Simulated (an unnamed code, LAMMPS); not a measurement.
## Structural relaxation of glassy 67P2O5-33Li2O (mol %) (68 atoms)

Wanted: the relaxed structure of glassy 67P2O5-33Li2O (mol %) (68 atoms) and its electronic structure.

Main program and level: unnamed code; Kohn-Sham DFT, PBE, PAW (set soft_2), plane waves.

**1. The starting structure**

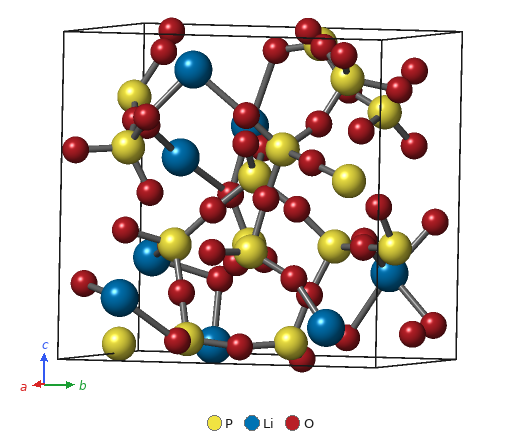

The starting structure, seen slightly off an axis (phosphorus yellow, lithium blue, oxygen red). Bonds to atoms that aren't drawn are left out. Some periodic images of atoms are drawn too.

The cell holds 68 atoms: 16 P, 8 Li and 44 O. Its edges and angles: a = 9.541 Å, b = 9.541 Å, c = 9.541 Å, α = 90.0°, β = 90.0°, γ = 90.0°. 68 atoms (16 P, 8 Li, 44 O) placed at random at 2.39 g/cm³, melted at 4000 K for 10 ps at fixed volume with the Morse and Coulomb pair potential with partial charges (Pedone, Malavasi, Menziani, Cormack and Segre, J. Phys. Chem. B 110, 11780 (2006)). Quenched from 4000 K to 300 K at 20 K/ps and fixed volume, held 10 ps at zero pressure.

Limits known from the start: The quench rate of 20 K/ps is many orders above laboratory rates, so the cell is likely richer in defects and strain than a real sample. The network of bonds at the start is that of the classical potential that made the cell. The Brillouin zone is sampled at Γ only, in a cell whose shortest periodic width is 10 Å.

**2. Single point at the start**

A single point comes first, to see the forces before anything moves.

Input file input.yaml:

```yaml
crystal:
  lattice:
    - [9.54148, 0.0, 0.0]
    - [0.0, 9.54148, 0.0]
    - [0.0, 0.0, 9.54148]
  atoms:
    - { symbol: P, position: [0.55881, 0.11391, 0.79256] }
    - { symbol: P, position: [0.84316, 0.16887, 0.64724] }
    - { symbol: P, position: [0.46079, 0.59561, 0.05105] }
    - { symbol: P, position: [0.4505, 0.22183, 0.34168] }
    [... 58 atom lines left out ...]
    - { symbol: O, position: [0.78567, 0.82786, 0.94278] }
    - { symbol: O, position: [0.9525, 0.46693, 0.33714] }
    - { symbol: O, position: [0.68732, 0.47721, 0.299] }
    - { symbol: O, position: [0.55745, 0.20326, 0.93236] }
    - { symbol: O, position: [0.45985, 0.34285, 0.45028] }
    - { symbol: O, position: [0.12744, 0.88772, 0.65189] }
kpoints:
  mp_grid: { grid: [1, 1, 1] }
hamiltonian:
  xc: pbe
scf:
  occupations: { method: fixed }
output:
  forces: true
  stress: true
  populations: true
  dos:
    method: { smearing: { sigma: 0.1 } }
    de: 0.1
    projected: { site_lists: { Li: [Li], O: [O], P: [P] } }
  eigenvalues: true
```

On the command line:

```
> dft run input.yaml --threads 4 --pin off --max-ram 8192MiB --backend cpu --events-out ev --progress --plain --runs-dir out
```

It took 7.5 s on 4 threads of Arm Neoverse V2, shared host; peak memory 0.94 GiB.

The run gave:

```yaml
free_energy: -38715.5378 eV
free_energy_per_atom: -569.3461 eV/atom
scf_cycles: 10
pressure: 2.716 GPa
r_m_s_force_component: 1.629 eV/Å
longest_force: 6.664 eV/Å
fermi_energy: 4.107 eV
spacing_of_highest_filled_and_lowest_empty_level: 1.165 eV
spilling_of_the_projection: 0.0176
```

The r.m.s. force component of 1.6 eV/Å and the pressure of 2.7 GPa set the starting point.

Neighbours are counted within 2.02 Å (O-P), 2.52 Å (O-Li).

Length of the force by element and coordination:

| element | coordination | atoms | mean length of the force (eV/Å) | spread | least | most |
| --- | --- | --- | --- | --- | --- | --- |
| Li | all | 8 | 1.03 | 0.171 | 0.850 | 1.44 |
| Li | 2 | 1 | 0.905 | 0 | 0.905 | 0.905 |
| Li | 3 | 3 | 1.16 | 0.202 | 0.996 | 1.44 |
| Li | 4 | 4 | 0.962 | 0.0826 | 0.850 | 1.07 |
| O | all | 44 | 2.04 | 1.21 | 0.233 | 4.72 |
| O | 1 | 7 | 1.55 | 0.767 | 0.575 | 3.05 |
| O | 2 | 29 | 2.12 | 1.14 | 0.233 | 4.72 |
| O | 3 | 6 | 2.02 | 1.62 | 0.569 | 4.36 |
| O | 4 | 2 | 2.77 | 1.38 | 1.39 | 4.15 |
| P | all | 16 | 3.92 | 1.56 | 1.50 | 6.66 |

**3. Cell and atoms relaxed**

The cell is relaxed with the atoms, since the starting lattice needn't suit this functional.

input.yaml, the sections that differ from step 2:

```yaml
output:
  forces: true
relax:
  f_tol: 0.05
  max_steps: 200
  cell: {}
# crystal, kpoints, hamiltonian, scf: as in step 2
```

Run time: 11 min. Hardware: 4 threads; peak memory 0.98 GiB; 42 min of CPU time.

Relaxation path (22 of 156):

| step | energy less that of the first step (eV) | largest force component (eV/Å) | pressure (GPa) | volume (Å³) |
| --- | --- | --- | --- | --- |
| 1 | 0.0000 | 6.1865 | 2.72 | 868.65 |
| 8 | -9.4201 | 0.5283 | 0.22 | 860.25 |
| 16 | -10.1000 | 0.3387 | -0.16 | 887.82 |
| 23 | -10.1685 | 0.2090 | -0.11 | 900.45 |
| 31 | -10.3910 | 0.1133 | -0.07 | 898.41 |
| 38 | -10.4410 | 0.2288 | -0.23 | 915.64 |
| 45 | -10.5325 | 0.1734 | 0.05 | 913.35 |
| 53 | -10.5539 | 0.1494 | -0.11 | 920.80 |
| 60 | -10.5853 | 0.1566 | 0.04 | 917.30 |
| 67 | -10.6789 | 0.0834 | 0.01 | 910.44 |
| 75 | -11.0401 | 0.1369 | -0.06 | 938.03 |
| 82 | -11.2067 | 0.1236 | 0.04 | 955.49 |
| 90 | -11.2330 | 0.2742 | 0.02 | 959.67 |
| 97 | -11.2905 | 0.1405 | -0.10 | 966.96 |
| 104 | -11.3540 | 0.1173 | 0.02 | 977.84 |
| 112 | -11.6613 | 0.0434 | 0.22 | 977.02 |
| 119 | -11.6572 | 0.5510 | -0.26 | 995.86 |
| 126 | -11.7189 | 0.0556 | 0.01 | 990.68 |
| 134 | -11.9067 | 0.1185 | -0.01 | 982.92 |
| 141 | -11.9690 | 0.0723 | 0.08 | 980.06 |
| 149 | -12.0382 | 0.0526 | -0.01 | 981.09 |
| 156 | -12.0687 | 0.0342 | 0.01 | 985.62 |

Relaxation steps 48, 60, 66, 91, 94, 102, 107, 119 and 5 more were tried and not accepted.

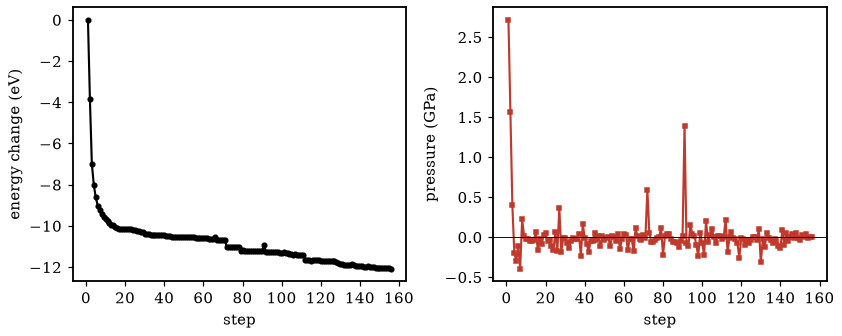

Energy and pressure along the relaxation.

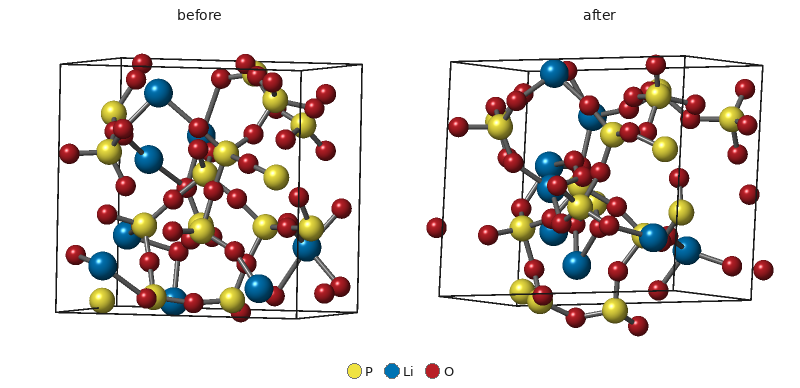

The structure before and after the relaxation, drawn at the same scale. Bonds to atoms that aren't drawn are left out.

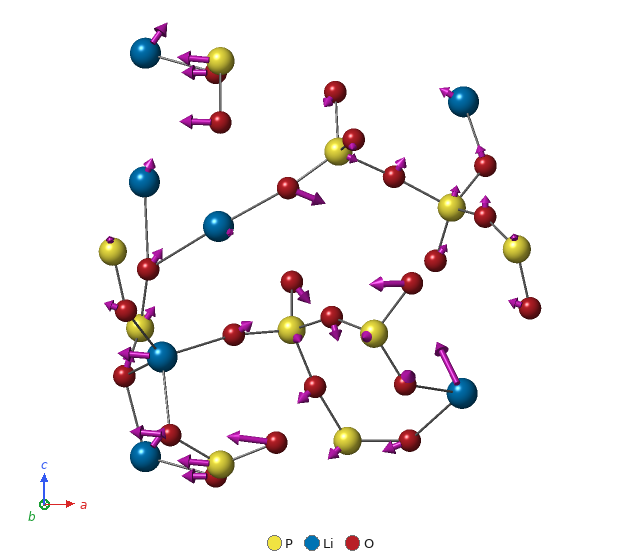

Displacements in the relaxation, scaled, measured against the changing cell; the longest in the cell stands for 3.48 Å. Drawn is a slice 5 Å thick, seen along the normal of the ac plane.

| cell as run | before | after | change |
| --- | --- | --- | --- |
| a (Å) | 9.541 | 11.870 | +24.4 % |
| b (Å) | 9.541 | 9.265 | -2.9 % |
| c (Å) | 9.541 | 9.088 | -4.8 % |
| α (°) | 90.00 | 84.27 | -6.4 % |
| β (°) | 90.00 | 82.54 | -8.3 % |
| γ (°) | 90.00 | 90.86 | +1.0 % |
| volume (Å³/atom) | 12.77 | 14.49 | +13.5 % |

The atoms that moved most (Å, as changes of fractional coordinates times the final cell):

| atom | dx | dy | dz | length |
| --- | --- | --- | --- | --- |
| Li22 | -1.149 | 2.148 | 2.484 | 3.480 |
| O28 | -1.163 | 2.397 | 0.347 | 2.687 |
| O41 | -2.577 | 0.129 | 0.334 | 2.602 |
| O62 | -2.234 | -0.764 | 0.017 | 2.361 |
| O65 | 2.159 | -0.142 | 0.163 | 2.169 |
| O42 | -1.966 | 0.724 | 0.129 | 2.100 |
| Li20 | -2.003 | 0.553 | 0.145 | 2.083 |
| P6 | -2.005 | 0.460 | 0.161 | 2.064 |

The relaxation changed the energy by -177 meV/atom, and atoms moved by 1.3 Å r.m.s., 3.5 Å at most.

**4. Local order after relaxation**

Bonds before and after, by the cutoffs listed below:

| pair | bonds before | bonds after | mean before (Å) | mean after (Å) | spread before (Å) | spread after (Å) |
| --- | --- | --- | --- | --- | --- | --- |
| O-P | 64 | 64 | 1.538 | 1.571 | 0.044 | 0.084 |
| O-Li | 25 | 26 | 2.061 | 1.952 | 0.113 | 0.074 |

Density 2.11 g/cm³, 14.49 Å³ an atom.

Pair distribution functions g(r), in bins of 0.2 Å:

| r (Å) | total | O-O | O-P | O-Li | P-P | P-Li | Li-Li |
| --- | --- | --- | --- | --- | --- | --- | --- |
| 1.40 | 1.41 | 0.00 | 4.61 | 0.00 | 0.00 | 0.00 | 0.00 |
| 1.60 | 2.64 | 0.00 | 8.66 | 0.00 | 0.00 | 0.00 | 0.00 |
| 1.80 | 0.59 | 0.00 | 1.28 | 1.30 | 0.00 | 0.00 | 0.00 |
| 2.00 | 0.93 | 0.00 | 0.00 | 6.12 | 0.00 | 0.00 | 0.00 |
| 2.20 | 0.03 | 0.00 | 0.00 | 0.23 | 0.00 | 0.00 | 0.00 |
| 2.40 | 0.69 | 1.46 | 0.00 | 0.37 | 0.00 | 0.50 | 0.00 |
| 2.60 | 1.92 | 4.52 | 0.00 | 0.17 | 0.00 | 0.00 | 0.00 |
| 2.80 | 0.23 | 0.20 | 0.00 | 0.14 | 0.38 | 1.54 | 1.65 |
| 3.00 | 0.84 | 0.80 | 0.12 | 0.24 | 5.19 | 2.32 | 1.34 |
| 3.20 | 1.00 | 1.19 | 0.76 | 0.55 | 1.25 | 1.79 | 1.25 |
| 3.40 | 1.16 | 0.88 | 1.29 | 1.54 | 0.00 | 2.15 | 3.08 |
| 3.60 | 0.80 | 0.63 | 1.28 | 0.61 | 0.00 | 0.68 | 0.91 |
| 3.80 | 0.90 | 0.62 | 1.36 | 1.25 | 0.00 | 0.63 | 0.00 |
| 4.00 | 1.10 | 0.66 | 2.05 | 1.20 | 0.18 | 0.19 | 0.00 |
| 4.20 | 0.88 | 0.71 | 0.85 | 1.46 | 0.68 | 1.21 | 0.00 |
| 4.40 | 1.05 | 0.93 | 0.92 | 1.44 | 1.25 | 1.12 | 2.56 |

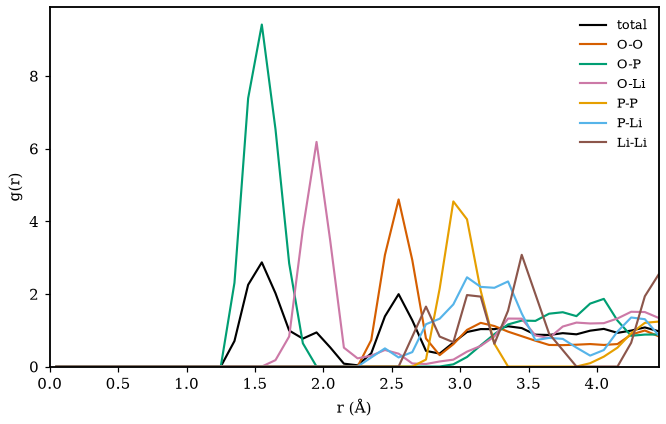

Pair distribution functions, lightly smoothed.

Bonds by pair of elements; cutoffs follow the first minimum of g(r), held within bounds set by covalent radii, and pairs that aren't listed don't count as bonded:

| pair A-B | cutoff (Å) | bonds | mean length (Å) | spread (Å) | shortest (Å) | B about A | A about B |
| --- | --- | --- | --- | --- | --- | --- | --- |
| O-P | 2.11 | 64 | 1.57 | 0.084 | 1.45 | 1.46 | 4 |
| O-Li | 2.33 | 26 | 1.95 | 0.074 | 1.78 | 0.591 | 3.25 |

How many atoms have how many bonded neighbours:

| element | mean | 1 | 2 | 3 | 4 |
| --- | --- | --- | --- | --- | --- |
| Li | 3.25 | 0 | 0 | 6 | 2 |
| O | 2.04 | 3 | 36 | 5 | 0 |
| P | 4 | 0 | 0 | 0 | 16 |

Bond angles, per cent of each kind in bins of 5°:

| angle (°) | O-P-O | O-Li-O | Li-O-P | P-O-P |
| --- | --- | --- | --- | --- |
| 75–80 | 0.0 | 3.3 | 0.0 | 0.0 |
| 80–85 | 0.0 | 0.0 | 0.0 | 0.0 |
| 85–90 | 0.0 | 3.3 | 7.7 | 0.0 |
| 90–95 | 1.0 | 0.0 | 0.0 | 0.0 |
| 95–100 | 10.4 | 6.7 | 0.0 | 0.0 |
| 100–105 | 22.9 | 16.7 | 0.0 | 0.0 |
| 105–110 | 22.9 | 16.7 | 11.5 | 0.0 |
| 110–115 | 16.7 | 16.7 | 3.9 | 0.0 |
| 115–120 | 18.8 | 16.7 | 3.9 | 0.0 |
| 120–125 | 6.2 | 3.3 | 7.7 | 5.0 |
| 125–130 | 1.0 | 6.7 | 19.2 | 15.0 |
| 130–135 | 0.0 | 0.0 | 11.5 | 40.0 |
| 135–140 | 0.0 | 3.3 | 0.0 | 15.0 |
| 140–145 | 0.0 | 3.3 | 7.7 | 15.0 |
| 145–150 | 0.0 | 0.0 | 3.9 | 5.0 |
| 150–155 | 0.0 | 0.0 | 0.0 | 0.0 |
| 155–160 | 0.0 | 0.0 | 15.4 | 5.0 |
| 160–165 | 0.0 | 0.0 | 0.0 | 0.0 |
| 165–170 | 0.0 | 0.0 | 0.0 | 0.0 |
| 170–175 | 0.0 | 3.3 | 7.7 | 0.0 |

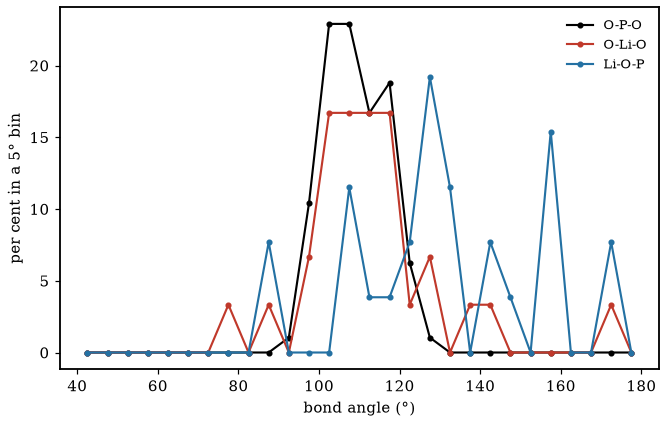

Distributions of the most common bond angles.

Bond angles (no mean is given where the spread exceeds 20°):

| angle | count | mean (°) | spread (°) |
| --- | --- | --- | --- |
| O-P-O | 96 | 109 | 7.5 |
| O-Li-O | 30 | 113 | 17.2 |
| Li-O-P | 26 | - | - |
| P-O-P | 20 | 135 | 8 |
| Li-O-Li | 5 | 107 | 11.3 |

Oxygen atoms by the number of network formers (Si, P, Ge, B, Al, As, Ga) bound to them:

| network formers bound to O | O atoms | per cent |
| --- | --- | --- |
| 0 | 0 | 0 |
| 1 | 24 | 54.5 |
| 2 | 20 | 45.5 |

Network units: each former by its oxygen neighbours and how many of them bridge to another former:

| former | O neighbours | bridging O | atoms |
| --- | --- | --- | --- |
| P | 4 | 1 | 2 |
| P | 4 | 2 | 5 |
| P | 4 | 3 | 8 |
| P | 4 | 4 | 1 |

Bond length by coordination (bonds to H left out):

| element | coordination | atoms | mean bond length (Å) |
| --- | --- | --- | --- |
| Li | 3 | 6 | 1.94 |
| Li | 4 | 2 | 1.99 |
| O | 1 | 3 | 1.46 |
| O | 2 | 36 | 1.66 |
| O | 3 | 5 | 1.82 |

Rings of the network by King's shortest-path rule, up to 12 atoms, one path for each pair of neighbours; H, halogens, alkali and alkaline-earth atoms are left out, and the last column divides by all other atoms, bonded or not:

| ring size (atoms) | rings | per network atom |
| --- | --- | --- |
| 10 | 2 | 0.033 |

For some of the pairs, g(r) has its first main peak near 2.5 Å (O-O), 1.6 Å (O-P), 1.9 Å (O-Li) and 3.0 Å (P-P). With the cutoffs above, 75 % of Li atoms have 3, 82 % of O atoms have 2 and all P atoms have 4 bonded neighbours. The O-P-O angle averages 109° with a spread of 8°. 46 % of the oxygens bridge two formers (P) and 54 % are non-bridging. The commonest P unit has 4 oxygens, 3 of them shared with other formers (8 of 16 atoms). All rings counted have 10 atoms.

**5. Single point at the relaxed geometry**

The electronic structure is read at the final geometry, in a run of its own.

Input file input.yaml:

```yaml
crystal:
  lattice:
    - [11.85091, -0.09325, 0.67256]
    - [-0.09325, 9.25299, 0.46266]
    - [0.67256, 0.46266, 9.05077]
  atoms:
    - { symbol: P, position: [0.61035, 0.08456, 0.75874] }
    - { symbol: P, position: [0.85275, 0.17492, 0.72358] }
    - { symbol: P, position: [0.46008, 0.57498, 0.94749] }
    - { symbol: P, position: [0.47108, 0.16484, 0.30736] }
    [... 58 atom lines left out ...]
    - { symbol: O, position: [0.71879, 0.78316, 0.97892] }
    - { symbol: O, position: [0.03785, 0.49391, 0.45763] }
    - { symbol: O, position: [0.86907, 0.4634, 0.30418] }
    - { symbol: O, position: [0.52265, 0.15793, 0.88088] }
    - { symbol: O, position: [0.53284, 0.30849, 0.34222] }
    - { symbol: O, position: [0.1083, 0.94766, 0.61867] }
kpoints:
  mp_grid: { grid: [1, 1, 1] }
hamiltonian:
  xc: pbe
scf:
  occupations: { method: fixed }
output:
  forces: true
  stress: true
  populations: true
  dos:
    method: { smearing: { sigma: 0.1 } }
    de: 0.1
    projected: { site_lists: { Li: [Li], O: [O], P: [P] } }
  eigenvalues: true
  write_density: true
  write_potential: true
  volumetric_format: npy
```

It took 8.7 s on 4 threads; peak memory 1 GiB; 33 s of CPU time.

Numbers from this run:

```
free energy                                      : -38727.6065 eV
free energy per atom                             : -569.5236 eV/atom
SCF cycles                                       : 10
pressure                                         : 0.008783 GPa
r.m.s. force component                           : 0.00906 eV/Å
longest force                                    : 0.03875 eV/Å
Fermi energy                                     : 2.091 eV
gap (highest filled to lowest empty level) : 3.247 eV
spilling of the projection                       : 0.01743
```

[end of part 1 of 2]

[Logs are printed without paths, hosts, clocks, repeated set-up lines and the standing remarks that a program may print on its own settings, such as how far it seeks lower states.]

[Hosts, paths, dates, database ids (printed as entryN), source tags and the programs' standing remarks are cut or masked in the printed files.]
